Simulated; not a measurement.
# Single-point calculation of TiZn

The run: single-point calculation of TiZn (2 atoms in the cell). Method and program: DFT PBEsol, scalar-relativistic, plane waves, PAW, no spin polarisation.

The structure derives from a Materials Project entry.

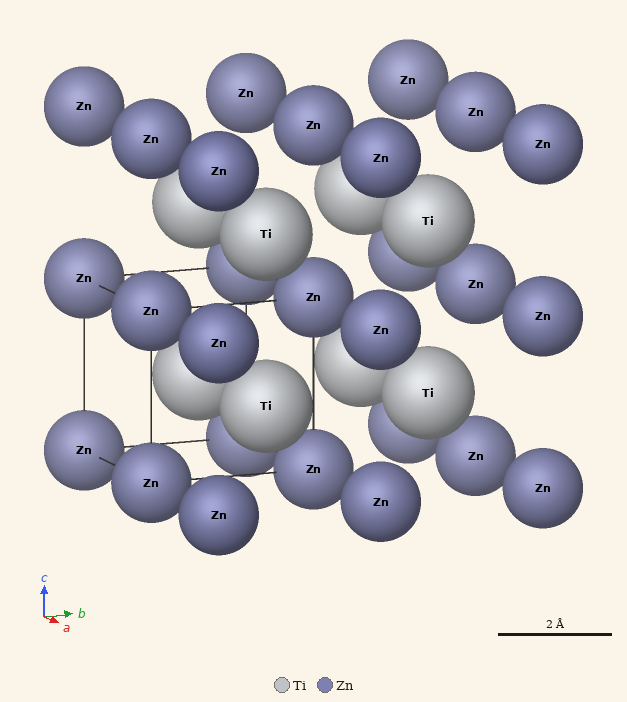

Figure 1. The structure (spheres-only view of the cell of the calculation, repeated 2 × 2 × 2, seen slightly off an axis).

The input:
```yaml
crystal:
  lattice:
    - [3.12374757, 0.0, 0.0]
    - [0.0, 3.12374757, 0.0]
    - [0.0, 0.0, 3.12374757]
  atoms:
    - { symbol: Ti, position: [0.5, 0.5, 0.5] }
    - { symbol: Zn, position: [0.0, 0.0, 0.0] }
basis:
  ecutwfc: 420
  fft_grid_basis: typed
kpoints:
  mp_grid: { grid: [12, 12, 12] }
hamiltonian:
  xc: pbesol
  pseudopotentials: { kind: paw }
scf:
  occupations: { method: gaussian, width: 0.05 }
output:
  forces: true
  stress: true
  eigenvalues: true
  bader: true
  write_density: true
  volumetric_format: npy
```

Hardware: 1 thread of Arm Neoverse N1, 98 GiB of memory available, shared host.

Command:
```bash
dft run input.yaml --threads 1 --pin off --max-ram 2560MiB --backend cpu --events-out ev --progress --plain --runs-dir out
```

Output:
```
Engine: dft, aarch64-unknown-linux-gnu
Pseudopotentials: kind: paw
Pseudopotential: Ti, paw, valence charge 12, recommended cutoff 420 eV (normal), Ti.paw
Pseudopotential: Zn, paw, valence charge 12, recommended cutoff 420 eV (normal), Zn.paw
Functional definition: PBEsol
  exchange = pbesol_x
  correlation = pbesol_c
Crystal: 2 atoms, lattice volume = 30.481 Å³
Basis set: ecut = 420 eV, 619 PW (Γ), exchange–correlation on 48×48×48 points (8 copies of the dense FFT grid, shifted against one another)
Bands: 16, of which v1, the nominal top of the filled ones, is band 12 counted from 1 (11 counted from 0)
Symmetry: 48 space group operations
Space group: Pm-3m (ITA 221), of the structure as read, at distance tolerance 3.1e-5 Å
k-points: 84 of 1728
Non-local potential: Ti, projectors of the file, l = 0: 3, l = 1: 2, l = 2: 3, l = 3: 1
Non-local potential: Zn, projectors of the file, l = 0: 2, l = 1: 2, l = 2: 3, l = 3: 1
PAW form: soft (Blöchl's): semilocal exchange-correlation on the pseudo side does not see the compensation charge
PAW frozen core: Ti, regenerated for the run's functional, and the local potential with it (the file was generated under x = pbe(κ = 0.804, μ = 0.2195149727645171), c = pbe(β = 0.06672455060314922))
PAW frozen core: Zn, regenerated for the run's functional, and the local potential with it (the file was generated under x = pbe(κ = 0.804, μ = 0.2195149727645171), c = pbe(β = 0.06672455060314922))
PAW one-centre angular grid: Ti, 590 points (default); XC on 64 Gauss nodes
PAW one-centre angular grid: Zn, 590 points (default); XC on 64 Gauss nodes
Initial density: superposition of atomic densities (neutral atoms: chi_scale 0, normalization atom), corrected by the library's trained network
Initial wavefunctions: pseudopotential atomic-orbital guess
Functional: x = pbesol(κ = 0.804, μ = 0.12345679012345678), c = pbesol(β = 0.046)
SCF iter   1: F=—  HF=-5755.232345 eV  |F-HF|=—  |Δ(HF+E_count)|=         —  Δρ=7.02e-3  dr2=1.42e-2  ethr=1.77e-3  ⟨swp⟩=5.5  Hψ=6463  notcnv=0
preconditioner: auto → none  [insulator: Δε(μ)=0.151 eV  Ē_g=7.379 eV  σ=0.050 eV  W_gap=0.88  n_scr=6 (ndim 8)  ℏωp=26.9 eV  f_vac=0.000  D(μ)=0.19/eV (n_scr^D=0)  ε∞_Penn≈14.3]
SCF iter   2: F=—  HF=-5755.228309 eV  |F-HF|=—  |Δ(HF+E_count)|=   4.04e-3  Δρ=1.87e-3  dr2=6.17e-4  ethr=5.93e-5  ⟨swp⟩=2.2  Hψ=2573  notcnv=0
SCF iter   3: F=—  HF=-5755.228272 eV  |F-HF|=—  |Δ(HF+E_count)|=   3.62e-5  Δρ=5.70e-4  dr2=3.27e-5  ethr=2.57e-6  ⟨swp⟩=2.8  Hψ=2175  notcnv=0
SCF iter   4: F=—  HF=-5755.228291 eV  |F-HF|=—  |Δ(HF+E_count)|=   1.89e-5  Δρ=2.61e-4  dr2=1.10e-5  ethr=1.36e-7  ⟨swp⟩=2.0  Hψ=1993  notcnv=0
iter 5 did not close the SCF: its close was put off for the readings that it lacked (scf_convergence_deferred on its scf_iter line)
SCF iter   5: F=-5755.228288 eV  HF=-5755.228288 eV  |F-HF|=2.21e-8  |Δ(HF+E_count)|=   3.27e-6  Δρ=2.60e-5  dr2=9.78e-8  ethr=4.56e-8  ⟨swp⟩=2.0  Hψ=1852  notcnv=0
SCF iter   6: F=-5755.228288 eV  HF=-5755.228288 eV  |F-HF|=6.71e-9  |Δ(HF+E_count)|=   2.71e-9  Δρ=5.06e-6  dr2=8.87e-9  ethr=4.07e-10  ⟨swp⟩=2.6  Hψ=4792  notcnv=0
SCF 1 converged in 6 iterations: F = -5755.228288 eV  dr2 = 8.87e-9
  greatest PAW one-centre occupation: 0.999 electrons in one spin orbital (limit 2), on the Ti atom at site 0 (counted from 0), in its partial waves of l = 0
```

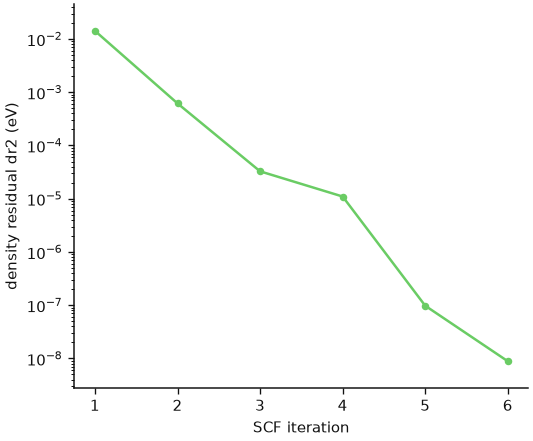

Figure 2. Convergence of the self-consistent field: density residual dr2 against the SCF iteration. The residual falls at every step.

```
SCF converged after 6 iterations
Free energy (F): -5755.228288 eV
Harris-Foulkes:  -5755.228288 eV  (|F-HF|=6.71e-9)
Internal energy: -5755.228076 eV  (E = F + TS)
E sigma→0 (E₀):  -5755.228182 eV
Entropy (-TS):   -0.000212 eV (-0.106 meV/atom)
Fermi energy:    12.949789 eV
--- Per-component energies (eV) ---
  E_band       = -87.156929
  E_kinetic    = 403.957209
  E_local      = -2265.142591  (includes V_loc(G=0)·N_el)
  E_nonlocal   = 617.891669
  E_hartree    = 943.911240
  E_xc         = -234.371237
  E_vxc        = -176.516810  (∫ρ·V_xc dr)
  E_paw        = -2806.681542  (= ΣΔE_a)
  E_vpaw       = -555.165536  (= ΣTr[D̂ρ^β])
  E_aug_tail   = -0.000210  (compensation charges beyond the density's cutoff)
  E_ewald      = -2415.729352
  E_core_change = 0.936739  (= ΣΔE_core)
  E_smearing   = -0.000212  (= −TS)
  E_closure    = 0.000000  (closes the sum)
  Σ components = -5755.228288   (vs F -5755.228288, Δ=0.00e0)
--- Forces (eV/Å), atoms counted from 1 ---
  atom   1  Ti     0.00000000    -0.00000000    -0.00000000
  atom   2  Zn    -0.00000000     0.00000000     0.00000000
  max |Σ_I F_I| component: 4.21e-30 eV/Å
--- Stress (GPa, compression-positive) ---
       -2.825779       0.000000       0.000000
        0.000000      -2.825779       0.000000
        0.000000       0.000000      -2.825779
  P = ⅓ Tr σ = -2.8258 GPa (-28.258 kbar)
--- Band table (eV; the first three rows and the last of 84) ---
  k-point 0: bands = ["-43.7827", "-20.0527", "-20.0527", "-20.0527", "4.3771", "5.5548", "5.5548", "6.0372", "6.0372", "6.0372", "12.3724", "12.3724", "15.1157", "15.1157", "15.1157", "19.2684"]
  k-point 1: bands = ["-43.7815", "-20.0662", "-20.0516", "-20.0516", "4.4961", "5.5657", "5.5799", "6.0305", "6.0305", "6.0406", "12.3600", "12.3800", "14.9491", "14.9491", "15.1141", "18.6601"]
  k-point 2: bands = ["-43.7781", "-20.1030", "-20.0486", "-20.0486", "4.8407", "5.5957", "5.6576", "6.0122", "6.0122", "6.0499", "12.2470", "12.4014", "14.5642", "14.5642", "15.1100", "17.4987"]
  k-point 83: bands = ["-43.7293", "-20.2003", "-20.2003", "-20.2003", "5.7153", "5.7153", "5.7153", "6.3079", "6.3079", "10.6027", "10.6027", "10.6027", "14.9574", "15.8875", "15.8875", "18.5865"]
--- Bader charges: 2 sites ---
  site symbol  charge [e]  shift [e]
     0     Ti      0.9744     0.0039
     1     Zn     -0.9744     0.0039
  estimated error of the sums over rays = 2.6e-4 e
```

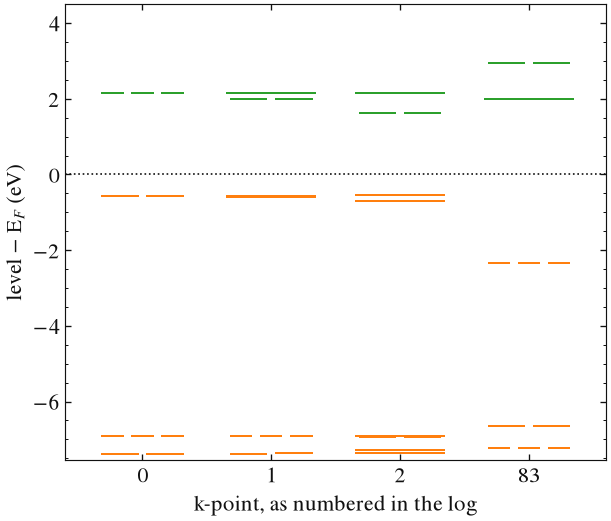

Figure 3. Kohn–Sham levels near the Fermi level (dotted) at the few k-points that the log prints; levels within 0.02 eV of each other stand side by side. The system is metallic on the full mesh.

Key numbers:

```json
{"quantity": "outcome", "value": "converged"}
{"quantity": "space group (tolerance 0.01 Å)", "value": "Pm-3m (221)"}
{"quantity": "electrons treated", "value": "24"}
{"quantity": "free energy", "value": "−5755.2283 eV"}
{"quantity": "Fermi energy", "value": "12.950 eV"}
{"quantity": "gap on the k-point mesh", "value": "none (metallic)"}
{"quantity": "pressure", "value": "−2.83 GPa"}
{"quantity": "largest force (length of the vector)", "value": "under 0.001 eV/Å"}
{"quantity": "wall time", "value": "20 s"}
{"quantity": "peak memory", "value": "0.32 GiB"}
```
